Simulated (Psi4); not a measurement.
# OF2 (oxygen difluoride) at SVWN5/cc-pVTZ

Aim: the vertical singlet–triplet gap of OF2 (oxygen difluoride) at SVWN5/cc-pVTZ, from 2 runs. 

The calculation is run with Psi4 1.11.

2 further runs of the same task are left out: 2 set aside as unsound or not needed.

**Experimental background.**

From NIST CCCBDB, for the gas: dipole moment 0.3 D.

How close the calculation comes is told below.

### 1 The system as given

OF2: 3 atoms, total charge 0, spin state singlet. As SMILES, `FOF`. The shape is that of a PBE0-D4/def2-TZVP optimisation.

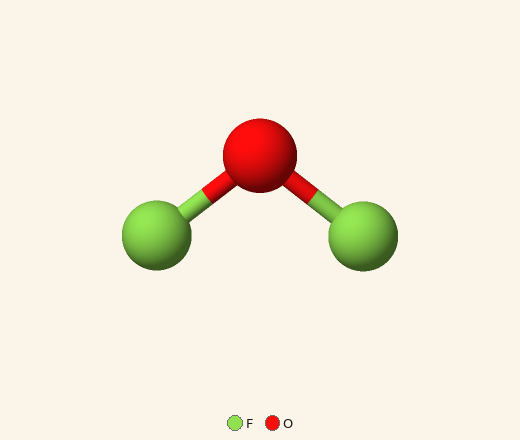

Viewed from a chosen angle; fluorine green, oxygen red.

### 2 Energy and gradient at SVWN5/cc-pVTZ

Input file f2o.py:

```python
import psi4

psi4.set_memory('2200 MB')
psi4.set_num_threads(1)
psi4.core.set_output_file('run.log', False)

molecule = psi4.geometry("""
F      0.953290    -0.339960     0.488270
O      0.000520     0.563910     0.062040
F     -0.953810    -0.223960    -0.550310
symmetry c1
""")

options = {'basis': 'cc-pVTZ', 'puream': True, 'e_convergence': 1e-09, 'd_convergence': 1e-08, 'scf_type': 'pk', 'dft_radial_points': 99, 'dft_spherical_points': 590}
psi4.set_options(options)

energy_value = psi4.gradient("scf", dft_functional={"name": "SVWN5", "x_functionals": {"LDA_X": {}}, "c_functionals": {"LDA_C_VWN": {}}}, molecule=molecule)
print('gradient / Eh bohr^-1')
print(energy_value.np.round(6))
for k, v in sorted(psi4.core.scalar_variables().items()):
    print(f'{k:45s} {v:18.10f}')
```

Started as:

```sh
$ python f2o.py
```

run.log:

```text
[...]
  Running in c1 symmetry.
[...]
  Nuclear repulsion =   74.899326329014286
[...]
  Multiplicity = 1
[...]
  Nalpha       = 13
  Nbeta        = 13
[...]
    Number of basis functions: 90
[...]
   @RKS iter   1:  -272.97379376254713   -2.24619e-01   3.43475e-03 ADIIS/DIIS
[...]
   @RKS iter  10:  -272.99768953964167   -7.03153e-11   6.48369e-09 DIIS
[...]
    Orbital Energies [Eh]
    ---------------------
    Doubly Occupied:
       1A    -24.174111     2A    -24.174091     3A    -18.820631
       4A     -1.254017     5A     -1.134048     6A     -0.850849
       7A     -0.590269     8A     -0.531630     9A     -0.493085
      10A     -0.401371    11A     -0.400270    12A     -0.389865
      13A     -0.273143
[...]
  @RKS Final Energy:  -272.99768953964167
   => Energetics <=
    Nuclear Repulsion Energy =             74.8993263290142863
    One-Electron Energy =                -530.1157698916970276
    Two-Electron Energy =                 209.6618227852180780
    DFT Exchange-Correlation Energy =     -27.4430687621769813
    Empirical Dispersion Energy =           0.0000000000000000
    VV10 Nonlocal Energy =                  0.0000000000000000
    Total Energy =                       -272.9976895396416694
[...]
 Multipole Moments:
 ------------------------------------------------------------------------------------
     Multipole            Electronic (a.u.)      Nuclear  (a.u.)        Total (a.u.)
 ------------------------------------------------------------------------------------
 L = 1.  Multiply by 2.5417464519 to convert [e a0] to [Debye]
 Dipole X            :         -0.0216038            0.0256463            0.0040425
 Dipole Y            :         -0.4028120            0.4778271            0.0750151
 Dipole Z            :         -0.0000000           -0.0000000           -0.0000000
 Magnitude           :                                                    0.0751239
[...]
  -Total Gradient:
     Atom            X                  Y                   Z
    ------   -----------------  -----------------  -----------------
       1       -0.007817807264     0.004786118265     0.000000000000
       2       -0.000464317872    -0.008732432301    -0.000000000000
       3        0.008280644435     0.003918797874    -0.000000000000
[...]
```

On the terminal:

```text
gradient / Eh bohr^-1
[[-0.007818  0.004786  0.      ]
 [-0.000464 -0.008732 -0.      ]
 [ 0.008281  0.003919 -0.      ]]
CURRENT ENERGY                                   -272.9976895396
CURRENT REFERENCE ENERGY                         -272.9976895396
DD SOLVATION ENERGY                                 0.0000000000
DFT FUNCTIONAL TOTAL ENERGY                      -272.9976895396
DFT TOTAL ENERGY                                 -272.9976895396
DFT VV10 ENERGY                                     0.0000000000
DFT XC ENERGY                                     -27.4430687622
GRID ELECTRONS ALPHA                               13.0000002734
GRID ELECTRONS BETA                                13.0000002734
GRID ELECTRONS TOTAL                               26.0000005469
NUCLEAR REPULSION ENERGY                           74.8993263290
ONE-ELECTRON ENERGY                              -530.1157698917
PCM POLARIZATION ENERGY                             0.0000000000
PE ENERGY                                           0.0000000000
SCF ITERATION ENERGY                             -272.9976895396
SCF ITERATIONS                                     10.0000000000
SCF TOTAL ENERGY                                 -272.9976895396
TWO-ELECTRON ENERGY                               209.6618227852
XC GRID RADIAL POINTS                              99.0000000000
XC GRID SPHERICAL POINTS                          590.0000000000
XC GRID TOTAL POINTS                           166978.0000000000
```

Run time: 29 s. Hardware: 1 thread of Intel Xeon at 2.50GHz (Skylake/Cascade Lake), shared host; peak memory 0.44 GiB.

### 3 The triplet: the energy at USVWN5/cc-pVTZ

Input file f2o.dat:

```
memory 2.2 GB

molecule molecule1 {
  0 3
  F      0.953290    -0.339960     0.488270
  O      0.000520     0.563910     0.062040
  F     -0.953810    -0.223960    -0.550310
  symmetry c1
  no_reorient
  no_com
}

set globals {
  basis cc-pVTZ
  reference uks
  puream true
  e_convergence 1e-09
  d_convergence 1e-08
  scf_type pk
  dft_radial_points 99
  dft_spherical_points 590
  maxiter 100
}

e_tot, wfn = energy('scf', dft_functional={"name": "SVWN5", "x_functionals": {"LDA_X": {}}, "c_functionals": {"LDA_C_VWN": {}}}, return_wfn=True)
oeprop(wfn, 'MAYER_INDICES', 'LOWDIN_CHARGES', 'DIPOLE', title='SCF')
```

Started as:

```sh
$ psi4 -i f2o.dat -o f2o.out -n 1
```

f2o.out:

```text
[...]
  Running in c1 symmetry.
[...]
  Nuclear repulsion =   74.899326329014301
[...]
  Multiplicity = 3
[...]
  Nalpha       = 14
  Nbeta        = 12
[...]
    Number of basis functions: 90
[...]
   @UKS iter   1:  -272.85308673149274   -1.03912e-01   3.33630e-03 ADIIS/DIIS
[...]
   @UKS iter  12:  -272.87665191679815   -4.03588e-12   6.33758e-09 DIIS
[...]
   @S^2 Observed:                2.002852279E+00
[...]
    Orbital Energies [Eh]
    ---------------------
    Alpha Occupied:
       1A    -24.153917     2A    -24.153892     3A    -18.825641
       4A     -1.252972     5A     -1.129840     6A     -0.873194
       7A     -0.592592     8A     -0.542676     9A     -0.526409
      10A     -0.413011    11A     -0.400574    12A     -0.380214
      13A     -0.319429    14A     -0.142961
    Alpha Virtual:
      15A     -0.122795    16A      0.440493    17A      0.442596
      18A      0.468968    19A      0.605060    20A      0.623106
      21A      0.646414    22A      0.686727    23A      0.692826
      24A      0.748536    25A      0.810439    26A      1.200657
[...]
  @UKS Final Energy:  -272.87665191679815
   => Energetics <=
    Nuclear Repulsion Energy =             74.8993263290143005
    One-Electron Energy =                -530.2725155709811133
    Two-Electron Energy =                 209.9911860164415316
    DFT Exchange-Correlation Energy =     -27.4946486912728716
    Empirical Dispersion Energy =           0.0000000000000000
    VV10 Nonlocal Energy =                  0.0000000000000000
    Total Energy =                       -272.8766519167981528
[...]
 Multipole Moments:
 ------------------------------------------------------------------------------------
     Multipole            Electronic (a.u.)      Nuclear  (a.u.)        Total (a.u.)
 ------------------------------------------------------------------------------------
 L = 1.  Multiply by 2.5417464519 to convert [e a0] to [Debye]
 Dipole X            :          0.0012289           -0.0009827            0.0002462
 Dipole Y            :          1.2821995           -1.0658055            0.2163940
 Dipole Z            :          0.1410713           -0.1172386            0.0238327
 Magnitude           :                                                    0.2177026
[...]
```

It took 27 s on 1 thread of Intel Xeon at 2.50GHz (Skylake/Cascade Lake), shared host; peak memory 0.44 GiB.

### 4 Outcome

Level: SVWN5/cc-pVTZ.

```
                                        quantity          value
                           singlet: total energy  -272.99769 Eh
                          singlet: dipole moment         0.19 D
                            singlet: HOMO energy       -7.43 eV
                            singlet: LUMO energy       -3.78 eV
                          singlet: HOMO–LUMO gap        3.66 eV
               singlet: largest force on an atom     0.471 eV/Å
                           triplet: total energy  -272.87665 Eh
                          triplet: dipole moment         0.55 D
     triplet: HOMO energy (highest over α and β)       -3.89 eV
                                   triplet: ⟨S²⟩          2.003
vertical energy of the triplet above the singlet       3.294 eV
```

What this shows: At this shape the triplet lies 3.29 eV (318 kJ/mol) above the singlet. The largest force (singlet) is 0.47 eV/Å: the shape isn't a stationary point for this species at this level. At SVWN5/cc-pVTZ: The measured dipole moment is 0.30 D (NIST CCCBDB); the computed value is 0.11 D (36 %) too low.
